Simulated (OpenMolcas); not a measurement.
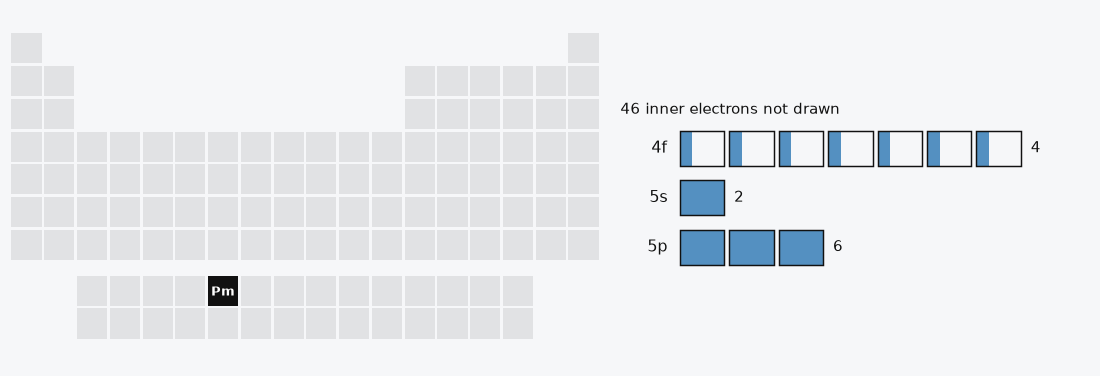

Left, the place of promethium in the periodic table; right, the outer shells of the leading configuration of the lowest level: a box for each of the 2l + 1 orbitals, shaded by the share of the shell that is filled, with the electron count at the right.

## Pm³⁺: multiconfigurational calculation (part 1 of 2)

- system: Pm³⁺, among 6 point charges of −1.5 e at 2.93 Å, octahedron (Oh), whose field is part of the energies.
- method: state-averaged CASSCF, active space 4 electrons in the shell 4f, basis ANO-RCC-VDZP, DKH2 scalar Hamiltonian, spin-orbit coupling by RASSI with atomic mean-field integrals (OpenMolcas)

### The input
```
&GATEWAY
Coord
1

Pm 0.0 0.0 0.0
Basis=ANO-RCC-VDZP
Group=XYZ
NoMove
AngMom=0.0 0.0 0.0
AMFI
XField
3 Angstrom 0
2.930000 0.000000 0.000000 -1.500000
0.000000 2.930000 0.000000 -1.500000
0.000000 0.000000 2.930000 -1.500000
&SEWARD
&RASSCF
FileOrb=start.orb
Symmetry=1
Spin=5
nActEl=4 0 0
Inactive=15 12
Ras2=0 7
CIRoot=35 35 1
SDav=35
CIMx=300
Iter=120 100
PrWF=0.3
OrbListing=Nothing
MaxOrb=0
>>> COPY $Project.JobIph JOB001
&RASSCF
FileOrb=start.orb
Symmetry=1
Spin=3
nActEl=4 0 0
Inactive=15 12
Ras2=0 7
CIRoot=162 162 1
SDav=210
CIMx=300
Iter=120 100
PrWF=0.3
OrbListing=Nothing
MaxOrb=0
CIOnly
>>> COPY $Project.JobIph JOB002
&RASSCF
FileOrb=start.orb
Symmetry=1
Spin=1
nActEl=4 0 0
Inactive=15 12
Ras2=0 7
CIRoot=162 162 1
SDav=196
CIMx=300
Iter=120 100
PrWF=0.3
OrbListing=Nothing
MaxOrb=0
CIOnly
>>> COPY $Project.JobIph JOB003
&RASSI
NrOfJobIphs=3 32 106 31
1 2 3 4 5 6 7 8 9 10 11 12 13 14 15 16 17 18 19 20 21 22 23 24 25 26 27
28 29 30 31 32
1 2 3 4 5 6 7 8 9 10 11 12 13 14 15 16 17 18 19 20 21 22 23 24 25 26 27
28 29 30 31 32 33 34 35 36 37 38 39 40 41 42 43 44 45 46 47 48 49 50 51
52 53 54 55 56 57 58 59 60 61 62 63 64 65 66 67 68 69 70 71 72 73 74 75
76 77 78 79 80 81 82 83 84 85 86 87 88 89 90 91 92 93 94 95 96 97 98 99
100 101 102 103 104 105 106
1 2 3 4 5 6 7 8 9 10 11 12 13 14 15 16 17 18 19 20 21 22 23 24 25 26 27
28 29 30 31
IphNames
JOB001
JOB002
JOB003
EJob
SpinOrbit
DIPRint=1.0
SOCoupling=1000.0
Subsets=2
Property=9
'ANGMOM' 1 'ANGMOM' 2 'ANGMOM' 3 'MLTPL  1' 1 'MLTPL  1' 2 'MLTPL  1' 3
'AMFI' 1 'AMFI' 2 'AMFI' 3
SOProperty=3
'ANGMOM' 1 'ANGMOM' 2 'ANGMOM' 3
```

The file start.orb holds starting orbitals from an earlier step. A driver script formed the levels outside the program, from RASSI's spin-orbit matrix and the active-space energies, averaged over the components of each term or state.

Command:
```bash
OMP_NUM_THREADS=1 MOLCAS_MEM=2252 MOLCAS_PROJECT=a pymolcas a.inp > a.log  # once for each step of the input, in one work folder
```

### The program's output (extracts)
```
--- SEWARD ---
Basis set label: PM.ANO-RCC...7S6P4D2F1G.

      Electronic valence basis set:
      ------------------
      Associated Effective Charge  61.000000 au
      Associated Actual Charge     61.000000 au
      Nuclear Model: Point charge

      Shell  nPrim  nBasis  Cartesian Spherical Contaminant
         s      25       7        X
         p      22       6        X
         d      15       4                 X
         f      11       2                 X
         g       4       1                 X
                  Relativistic Douglas-Kroll-Hess integrals:
                    - DKH order of Hamiltonian: 2
                    - DKH order of Properties : 0
                  Atomic mean-field integrals
--- RASSCF ---
Wave function specifications:
      -----------------------------

      Number of closed shell electrons          54
      Number of electrons in active shells       4
      Max number of holes in RAS1 space          0
      Max nr of electrons in RAS3 space          0
      Number of inactive orbitals               27
      Number of active orbitals                  7
      Number of secondary orbitals              34
      Spin quantum number                      2.0
      State symmetry                             1
Orbital specifications:
      -----------------------

      Symmetry species                           1   2
                                                ag  au
      Frozen orbitals                            0   0
      Inactive orbitals                         15  12
      Active orbitals                            0   7
      RAS1 orbitals                              0   0
      RAS2 orbitals                              0   7
      RAS3 orbitals                              0   0
      Secondary orbitals                        21  13
      Deleted orbitals                           0   0
      Number of basis functions                 36  32
      Number of CSFs                            35
      Number of root(s) required                35
      Iter CI   SX   CI       RASSCF       Energy    max ROT     max BLB   max BLB  Level Ln srch  Step   QN
          iter iter root      energy       change     param      element    value   shift minimum  type update
 Nr of preliminary CI iterations:   1
      Total energies have been shifted. Add               -10000.00 au
        1   1    7    0   -15.56029814    0.00E+00  -1.07E-01*  10  23 2 -2.84E-01*  0.00   0.00    SX    NO
        2   1    7    0   -15.67046020   -1.10E-01* -6.76E-02   13  21 1 -1.33E-01*  0.41   0.00    SX    NO
        3   1    7    0   -15.69815258   -2.77E-02* -3.01E-02   14  22 1  6.08E-02*  0.21   0.00    SX    NO
        4   1    7    0   -15.70287409   -4.72E-03*  1.77E-02   10  18 1 -3.24E-02*  0.31   0.00    SX    NO
        5   1    7    0   -15.70447576   -1.60E-03*  5.85E-03   12  20 1  1.77E-02*  0.26   0.66    QN   YES
        6   1    5    0   -15.70508867   -6.13E-04* -4.23E-04   12  20 1  4.83E-04*  0.27   1.02    QN   YES
        7   1    5    0   -15.70508902   -3.50E-07* -1.98E-04   16  22 2 -7.73E-05   0.27   0.82    QN   YES
        8   1    5    0   -15.70508908   -5.35E-08* -2.05E-05    8  24 2 -3.57E-05   0.27   0.90    QN   YES
        9   1    4    0   -15.70508908   -2.66E-09  -4.03E-06   12  16 2  6.80E-06   0.27   1.10    QN   YES
      Convergence after  9 iterations
       10   1    4    0   -15.70508908   -1.40E-10  -4.03E-06   12  16 2  2.07E-06   0.27   1.10    QN   YES
      Natural orbitals and occupation numbers for root  1
      sym 2:   0.567123   0.795048   0.501195   0.501195   0.501195   0.567123   0.567123
      Natural orbitals and occupation numbers for root  2
      sym 2:   0.299495   0.979778   0.214775   0.791088   0.432482   0.707583   0.574799
      Natural orbitals and occupation numbers for root  3
      sym 2:   0.402262   0.657108   0.794148   0.251860   0.877192   0.542473   0.474958
::    RASSCF root number  1 Total energy: -10015.77454425
::    RASSCF root number  2 Total energy: -10015.77448096
::    RASSCF root number  3 Total energy: -10015.77448096
::    RASSCF root number  4 Total energy: -10015.77448096
::    RASSCF root number  5 Total energy: -10015.77442471
::    RASSCF root number  6 Total energy: -10015.77442471
::    RASSCF root number  7 Total energy: -10015.77442471
::    RASSCF root number  8 Total energy: -10015.77406953
::    RASSCF root number  9 Total energy: -10015.77405059
::    RASSCF root number 10 Total energy: -10015.77405059
::    RASSCF root number 11 Total energy: -10015.77405059
::    RASSCF root number 12 Total energy: -10015.77404260
::    RASSCF root number 13 Total energy: -10015.77404260
::    RASSCF root number 14 Total energy: -10015.70553002
::    RASSCF root number 15 Total energy: -10015.70518157
::    RASSCF root number 16 Total energy: -10015.70518157
::    RASSCF root number 17 Total energy: -10015.70518157
::    RASSCF root number 18 Total energy: -10015.70510058
::    RASSCF root number 19 Total energy: -10015.70484950
::    RASSCF root number 20 Total energy: -10015.70484950
::    RASSCF root number 21 Total energy: -10015.70484950
::    RASSCF root number 22 Total energy: -10015.66610284
::    RASSCF root number 23 Total energy: -10015.66581568
::    RASSCF root number 24 Total energy: -10015.66581568
::    RASSCF root number 25 Total energy: -10015.66581568
::    RASSCF root number 26 Total energy: -10015.66560365
::    RASSCF root number 27 Total energy: -10015.66560365
::    RASSCF root number 28 Total energy: -10015.66507202
::    RASSCF root number 29 Total energy: -10015.66507202
::    RASSCF root number 30 Total energy: -10015.66507202
--- RASSCF ---
Wave function specifications:
      -----------------------------

      Number of closed shell electrons          54
      Number of electrons in active shells       4
      Max number of holes in RAS1 space          0
      Max nr of electrons in RAS3 space          0
      Number of inactive orbitals               27
      Number of active orbitals                  7
      Number of secondary orbitals              34
      Spin quantum number                      1.0
      State symmetry                             1
Orbital specifications:
      -----------------------

      Symmetry species                           1   2
                                                ag  au
      Frozen orbitals                            0   0
      Inactive orbitals                         15  12
      Active orbitals                            0   7
      RAS1 orbitals                              0   0
      RAS2 orbitals                              0   7
      RAS3 orbitals                              0   0
      Secondary orbitals                        21  13
      Deleted orbitals                           0   0
      Number of basis functions                 36  32
      Number of CSFs                           210
      Number of root(s) required               162
      Iter CI   SX   CI       RASSCF       Energy    max ROT     max BLB   max BLB  Level Ln srch  Step   QN
          iter iter root      energy       change     param      element    value   shift minimum  type update
 Nr of preliminary CI iterations:   1
        1   1    0    0-10015.61091581    0.00E+00   0.00E+00   14  27 2 -7.68E-03*  0.00   0.00    SX    NO
      Natural orbitals and occupation numbers for root  1
      sym 2:   0.550431   0.579664   0.557544   0.570091   0.564388   0.590742   0.587140
      Natural orbitals and occupation numbers for root  2
      sym 2:   0.556726   0.579664   0.591803   0.550065   0.588075   0.569838   0.563829
      Natural orbitals and occupation numbers for root  3
      sym 2:   0.598624   0.579660   0.550939   0.553775   0.553935   0.598165   0.564902
::    RASSCF root number  1 Total energy: -10015.69177713
::    RASSCF root number  2 Total energy: -10015.69177713
::    RASSCF root number  3 Total energy: -10015.69177713
::    RASSCF root number  4 Total energy: -10015.69176726
::    RASSCF root number  5 Total energy: -10015.69176726
::    RASSCF root number  6 Total energy: -10015.69176726
::    RASSCF root number  7 Total energy: -10015.69170342
::    RASSCF root number  8 Total energy: -10015.69167716
::    RASSCF root number  9 Total energy: -10015.69167716
::    RASSCF root number 10 Total energy: -10015.69167716
::    RASSCF root number 11 Total energy: -10015.69166406
::    RASSCF root number 12 Total energy: -10015.69166406
::    RASSCF root number 13 Total energy: -10015.69164597
::    RASSCF root number 14 Total energy: -10015.69164597
::    RASSCF root number 15 Total energy: -10015.69164597
::    RASSCF root number 16 Total energy: -10015.66906182
::    RASSCF root number 17 Total energy: -10015.66906182
::    RASSCF root number 18 Total energy: -10015.66906182
::    RASSCF root number 19 Total energy: -10015.66898502
::    RASSCF root number 20 Total energy: -10015.66898502
::    RASSCF root number 21 Total energy: -10015.66851147
::    RASSCF root number 22 Total energy: -10015.66851147
::    RASSCF root number 23 Total energy: -10015.66851147
::    RASSCF root number 24 Total energy: -10015.66834925
::    RASSCF root number 25 Total energy: -10015.66834925
::    RASSCF root number 26 Total energy: -10015.66834925
::    RASSCF root number 27 Total energy: -10015.66024067
::    RASSCF root number 28 Total energy: -10015.66024067
::    RASSCF root number 29 Total energy: -10015.66024067
::    RASSCF root number 30 Total energy: -10015.66002377
--- RASSCF ---
Wave function specifications:
      -----------------------------

      Number of closed shell electrons          54
      Number of electrons in active shells       4
      Max number of holes in RAS1 space          0
      Max nr of electrons in RAS3 space          0
      Number of inactive orbitals               27
      Number of active orbitals                  7
      Number of secondary orbitals              34
      Spin quantum number                      0.0
      State symmetry                             1
Orbital specifications:
      -----------------------

      Symmetry species                           1   2
                                                ag  au
      Frozen orbitals                            0   0
      Inactive orbitals                         15  12
      Active orbitals                            0   7
      RAS1 orbitals                              0   0
      RAS2 orbitals                              0   7
      RAS3 orbitals                              0   0
      Secondary orbitals                        21  13
      Deleted orbitals                           0   0
      Number of basis functions                 36  32
      Number of CSFs                           196
      Number of root(s) required               162
      Iter CI   SX   CI       RASSCF       Energy    max ROT     max BLB   max BLB  Level Ln srch  Step   QN
          iter iter root      energy       change     param      element    value   shift minimum  type update
 Nr of preliminary CI iterations:   1
        1   1    0    0-10015.54110088    0.00E+00   0.00E+00   14  27 2 -1.30E-02*  0.00   0.00    SX    NO
      Natural orbitals and occupation numbers for root  1
      sym 2:   0.441873   0.349434   0.760185   0.296759   0.857501   0.640217   0.654032
      Natural orbitals and occupation numbers for root  2
      sym 2:   0.854737   0.349434   0.459718   0.641998   0.289371   0.771934   0.632808
      Natural orbitals and occupation numbers for root  3
      sym 2:   0.839209   0.322250   0.660878   0.555061   0.251231   0.831849   0.539521
::    RASSCF root number  1 Total energy: -10015.64127708
::    RASSCF root number  2 Total energy: -10015.64127708
::    RASSCF root number  3 Total energy: -10015.64127409
::    RASSCF root number  4 Total energy: -10015.64127409
::    RASSCF root number  5 Total energy: -10015.64127409
::    RASSCF root number  6 Total energy: -10015.64127267
::    RASSCF root number  7 Total energy: -10015.64127267
::    RASSCF root number  8 Total energy: -10015.64127267
::    RASSCF root number  9 Total energy: -10015.64121252
::    RASSCF root number 10 Total energy: -10015.64121252
::    RASSCF root number 11 Total energy: -10015.64120816
::    RASSCF root number 12 Total energy: -10015.64120816
::    RASSCF root number 13 Total energy: -10015.64120816
::    RASSCF root number 14 Total energy: -10015.64120426
::    RASSCF root number 15 Total energy: -10015.64119978
::    RASSCF root number 16 Total energy: -10015.64119978
::    RASSCF root number 17 Total energy: -10015.64119978
::    RASSCF root number 18 Total energy: -10015.62627906
::    RASSCF root number 19 Total energy: -10015.62627906
::    RASSCF root number 20 Total energy: -10015.62614481
::    RASSCF root number 21 Total energy: -10015.62614481
::    RASSCF root number 22 Total energy: -10015.62614481
::    RASSCF root number 23 Total energy: -10015.61525186
::    RASSCF root number 24 Total energy: -10015.61525186
::    RASSCF root number 25 Total energy: -10015.61525186
::    RASSCF root number 26 Total energy: -10015.61451589
::    RASSCF root number 27 Total energy: -10015.61451589
::    RASSCF root number 28 Total energy: -10015.61425226
::    RASSCF root number 29 Total energy: -10015.61425226
::    RASSCF root number 30 Total energy: -10015.61425226
```

(Continued in part 2.) Outcome of the run: converged.

The OpenMolcas run behind this needed 75 s on one thread of Intel Xeon Platinum 8559C (Emerald Rapids). The host was shared with other jobs, which can slow a run.
